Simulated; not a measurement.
# Magnetic state of hypothetical V3CdB from several starts, part 2 of 2

Does hypothetical V3CdB prefer parallel or opposed moments?

Plane-wave spin-polarised DFT; first run at PBE; each input names its own settings.

So far. Step 3 (Relaxing the structure): Little changed from the start: no atom moved by 0.005 Å and no cell edge by 0.1 %. The relaxed cell has a = 4.120 Å (conventional setting).

## (4) Run 1 (ferro +++)

Level of this step: PBE; plane-wave spin-polarised DFT, collinear, default PAW files, self-consistent single point.

A self-consistent run from these starting moments shows which magnetic state they lead to.

All moments start parallel, the simplest order.

File input.yaml:

```yaml
crystal:
  lattice:
    - [4.12005776, 0.0, 0.0]
    - [0.0, 4.12005776, 0.0]
    - [0.0, 0.0, 4.12005776]
  atoms:
    - { symbol: V, position: [0.0, 0.5, 0.5], spin: 1.5 }
    - { symbol: V, position: [0.5, 0.5, 0.0], spin: 1.5 }
    - { symbol: V, position: [0.5, 0.0, 0.5], spin: 1.5 }
    - { symbol: Cd, position: [0.0, 0.0, 0.0] }
    - { symbol: B, position: [0.5, 0.5, 0.5] }
magnetization:
  spin_polarized: true
kpoints:
  mp_grid: { grid: [12, 12, 12] }
hamiltonian:
  xc: pbe
scf:
  occupations: { method: fermi_dirac, width: 0.15 }
  lower_state_search: "off"
checkpoint:
  write: ground.run
  compress: false
  write_wavefunctions: false
  write_every: 100000
output:
  write_density: true
  write_potential: true
  elf: true
  volumetric_format: npy
```

On the command line:

```bash
dft run input.yaml --threads 2 --pin off --max-ram 5120MiB --backend cpu --events-out ev --progress --plain --runs-dir out
```

Numbers of over 12 decimals in the logs are rounded to 6 here.

Output:

```text
[...]
Crystal: 5 atoms, lattice volume = 69.937 Å³
Basis set: ecut = 420 eV, 1357 PW (Γ)
Bands: 41, of which v1, the nominal top of the filled ones, is band 31 counted from 1 (30 counted from 0)
Symmetry: 48 space group operations
[...]
k-points: 84 of 1728
[...]
Starting moments: Σ|m| = 4.5 μB on 3 of 5 sites
[...]
SCF iter   1: F=—  HF=-17152.589136 eV  |F-HF|=—  |Δ(HF+E_count)|=         —  Δρ=9.59e-2 (↑9.59e-2 ↓6.30e-2)  dr2=2.18e1  dr2_m=1.68e0  M=2.356 μB ∫|m|=2.509 μB  β_m=0.30  ethr=3.10e-3  ⟨swp⟩=4.7  Hψ=20884  notcnv=0
[...]
SCF iter  19: F=-17147.453626 eV  HF=-17147.453626 eV  |F-HF|=2.98e-10  |Δ(HF+E_count)|=   1.81e-9  Δρ=5.74e-7 (↑5.74e-7 ↓5.00e-7)  dr2=5.40e-10  dr2_m=8.44e-12  M=0.000 μB ∫|m|=0.000 μB  ethr=1.03e-11  ⟨swp⟩=1.0  Hψ=17564  notcnv=0
the search or the solves at the SCF's close seem to have found levels that the self-consistency loop had missed (the run counts 1). By its estimate they hold under 1e-12 electrons; where the run keeps them, the occupations were computed again with them
[...]
SCF 1 converged in 19 iterations: F = -17147.453626 eV  dr2 = 5.40e-10
[...]
SCF converged after 19 iterations
Magnetization: 0.0000 μB (31.0000 up, 31.0000 down)
Absolute magnetization: 0.0000 μB (∫|ρ↑−ρ↓|, with the PAW one-centre terms)
[...]
Per-site moments (μB) at R_I (Å): [(1.8612982741754067e-6, 0.849761913), (1.86129827433452e-6, 0.849761913), (1.861298274691608e-6, 0.849761913), (-1.285655306567389e-7, 1.201745), (-6.492533994997688e-7, 0.849761913)]
Free energy (F): -17147.453626 eV
[...]
Internal energy: -17147.126573 eV  (E = F + TS)
E sigma→0 (E₀):  -17147.290099 eV
Entropy (-TS):   -0.327053 eV (-65.411 meV/atom)
Fermi energy:    14.941408 eV
[...]
--- Band table (eV; the first three rows and the last of 168) ---
  k-point 0 ↑: bands = [... 27 lower, 13.8152, 14.2398, 14.2398, 14.2398, 15.9897, 15.9897, 15.9897, 16.2567, ... 6 higher]
  k-point 1 ↑: bands = [... 27 lower, 13.8570, 14.1832, 14.1832, 14.1987, 15.9707, 15.9982, 15.9982, 16.1955, ... 6 higher]
  k-point 2 ↑: bands = [... 27 lower, 13.9795, 14.0441, 14.0441, 14.0603, 15.9188, 15.9625, 15.9947, 15.9947, ... 6 higher]
  k-point 83 ↓: bands = [... 27 lower, 14.2647, 14.2647, 14.8622, 14.8622, 14.8622, 15.3176, 15.3176, 15.3176, ... 6 higher]
```

The job ended after 33 s (2 threads of Arm Neoverse V1, shared host; peak memory 0.58 GiB).

The site moment vanishes on all atoms.

The run ends non-magnetic by the rule used here (no moment over 0.15 μB; the largest is 0.000).

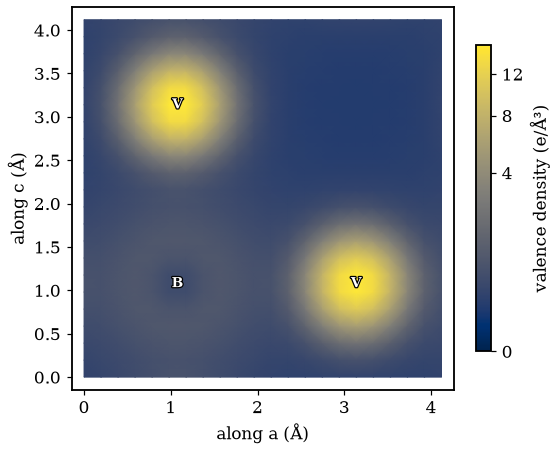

Valence density in the ac plane at fractional y = 0.500, with atoms of V and B within 0.2 Å of it. It is the smooth field of the valence electrons, not physical close to the nuclei. The map starts off the cell's origin, so that atoms lie inside it. The colour scale is stretched toward low values.

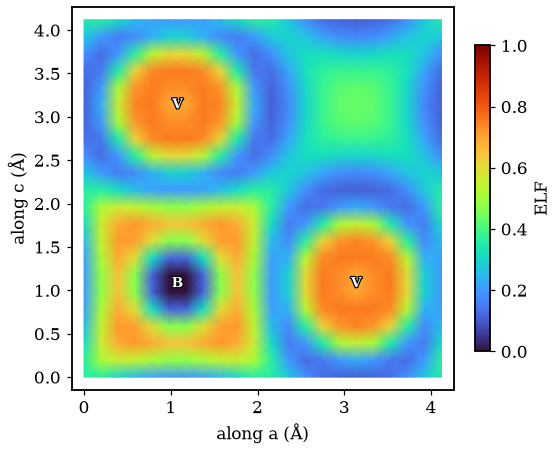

ELF in the ac plane at fractional y = 0.500, with atoms of V and B within 0.2 Å of it. It is the smooth field of the valence electrons, not physical close to the nuclei. The map starts off the cell's origin, so that atoms lie inside it.

## (5) Order 2, typed as antiferro q=(0,0,1/2) +−+−−+

Wavevectors q are in fractions of the reciprocal vectors of the first cell as typed.

Opposed moments come next; the k mesh has the same density, so that energies compare.

The cell is doubled to 10 atoms to hold this order.

input.yaml, the sections that differ from step 4:

```yaml
crystal:
  lattice:
    - [4.12005776, 0.0, 0.0]
    - [0.0, 4.12005776, 0.0]
    - [0.0, 0.0, 8.24011552]
  atoms:
    - { symbol: V, position: [0.0, 0.5, 0.25], spin: 1.5 }
    - { symbol: V, position: [0.0, 0.5, 0.75], spin: -1.5 }
    - { symbol: V, position: [0.5, 0.5, 0.0], spin: 1.5 }
    - { symbol: V, position: [0.5, 0.5, 0.5], spin: -1.5 }
    - { symbol: V, position: [0.5, 0.0, 0.25], spin: -1.5 }
    - { symbol: V, position: [0.5, 0.0, 0.75], spin: 1.5 }
    - { symbol: Cd, position: [0.0, 0.0, 0.0] }
    - { symbol: Cd, position: [0.0, 0.0, 0.5] }
    - { symbol: B, position: [0.5, 0.5, 0.25] }
    - { symbol: B, position: [0.5, 0.5, 0.75] }
kpoints:
  mp_grid: { grid: [12, 12, 6] }
# magnetization, hamiltonian, scf, checkpoint: as in step 4
# output: removed
```

Output:

```text
[...]
Crystal: 10 atoms, lattice volume = 139.875 Å³
Basis set: ecut = 420 eV, 2763 PW (Γ)
Bands: 82, of which v1, the nominal top of the filled ones, is band 62 counted from 1 (61 counted from 0)
Symmetry: 8 space group operations
[...]
k-points: 112 of 864 (time reversal used)
[...]
Starting moments: Σ|m| = 9 μB on 6 of 10 sites
Starting magnetic order: antiferromagnet; a translation exchanges its spin sublattices: spin-degenerate at every k-point
[...]
SCF iter   1: F=—  HF=-34305.437746 eV  |F-HF|=—  |Δ(HF+E_count)|=         —  Δρ=7.69e-2 (↑7.69e-2 ↓7.69e-2)  dr2=4.29e1  dr2_m=2.64e0  M=0.000 μB ∫|m|=5.519 μB  β_m=0.30  ethr=3.10e-3  ⟨swp⟩=5.1  Hψ=27986  notcnv=0
[...]
SCF iter  28: F=-34294.907251 eV  HF=-34294.907251 eV  |F-HF|=6.91e-10  |Δ(HF+E_count)|=  5.53e-10  Δρ=4.91e-7 (↑4.91e-7 ↓4.91e-7)  dr2=1.11e-9  dr2_m=6.44e-11  M=0.000 μB ∫|m|=0.000 μB  ethr=2.09e-11  ⟨swp⟩=1.0  Hψ=21698  notcnv=0
[...]
SCF 1 converged in 28 iterations: F = -34294.907251 eV  dr2 = 1.11e-9
[...]
SCF converged after 28 iterations
Magnetization: 0.0000 μB (62.0000 up, 62.0000 down)
Absolute magnetization: 0.0001 μB (∫|ρ↑−ρ↓|, with the PAW one-centre terms)
[...]
Per-site moments (μB) at R_I (Å): [(1.3789878417930184e-5, 0.849761913), (-1.3789878417930184e-5, 0.849761913), (2.6403289812839405e-5, 0.849761913), (-2.6403289812839405e-5, 0.849761913), (-1.3789878417930186e-5, 0.849761913), (1.3789878417930188e-5, 0.849761913), (-4.103151889747132e-7, 1.201745), (4.103151889747124e-7, 1.201745), (0, 0.849761913), (0, 0.849761913)]
Free energy (F): -34294.907251 eV
[...]
Internal energy: -34294.253148 eV  (E = F + TS)
E sigma→0 (E₀):  -34294.580200 eV
Entropy (-TS):   -0.654103 eV (-65.410 meV/atom)
Fermi energy:    14.941420 eV
[...]
```

It took 4 min on 2 threads; peak memory 1.5 GiB.

The site moment vanishes on all atoms.

The run ends non-magnetic by the rule used here (no moment over 0.15 μB; the largest is 0.000).

## (6) What came out

```yaml
lowest_state_found: non-magnetic
starts_that_kept_a_moment: 0 of 2
```

What this shows: None of the 2 starts keeps a moment, so these runs find no magnetism at this level; orders in larger cells may still exist. The runs' energies spread over under 0.001 meV an atom. Over both relaxations the volume changed by -4.5 %. The shortest V–V distance went from 2.96 to 2.91 Å.

To bear in mind: Only free energies at a smearing of 0.15 eV are compared; with states at the Fermi level the differences shift at zero width. Only the starts of this study were tried, which is no proof of the ground state: further patterns and wavevectors are not in the ranking. The program's own search for lower states was off in the run that this rests on. The compound is invented; its stability against other structures was not tested.

[Logs and program files are shortened in this print: banners, set-up blocks, solver, clock and traceback lines can be left out without a mark of their own.]

[Logs are printed without paths, hosts, clocks, repeated set-up lines and the standing remarks that a program may print on its own settings, such as how far it seeks lower states.]

[Hosts, paths, dates, database ids (printed as entryN), source tags and the programs' standing remarks are cut or masked in the printed files.]

[Where a cell is said to come from a database of computed structures, the database is the Materials Project.]
